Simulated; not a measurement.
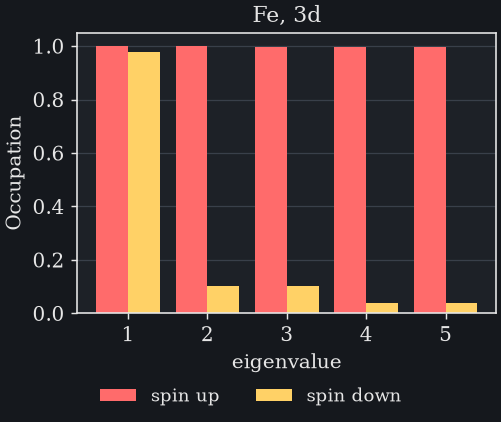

Eigenvalues of the local occupation matrix of the d shell (Löwdin-orthogonalised atomic projectors).

System: FeO, space group R-3m (No. 166), 2 atoms in the cell, FeO type.

Computed with an electronic-structure code: DFT PBE+U, scalar-relativistic, plane waves, PAW, Ueff = 5 eV on Fe d, spin-polarised, 10×10×10 k mesh, 420 eV cutoff, Gaussian smearing of 0.05 eV.

What configuration do these occupations show?

Counting eigenvalues over 0.6 as filled, Fe has 6 filled d states (d⁶), 5 up and 1 down, high spin; the eigenvalues sum to 6.2. The small eigenvalues come from mixing with neighbours' orbitals.

The cell is at 13 GPa in this functional. Open shells can settle in several states, and this one need not be the lowest.

The run behind this (2 atoms in its input, 3 SCF iterations) took 2 s of wall time on 4 threads of Arm Neoverse V1, with a peak memory of 0.36 GiB. The host was shared, and the program was a development build.
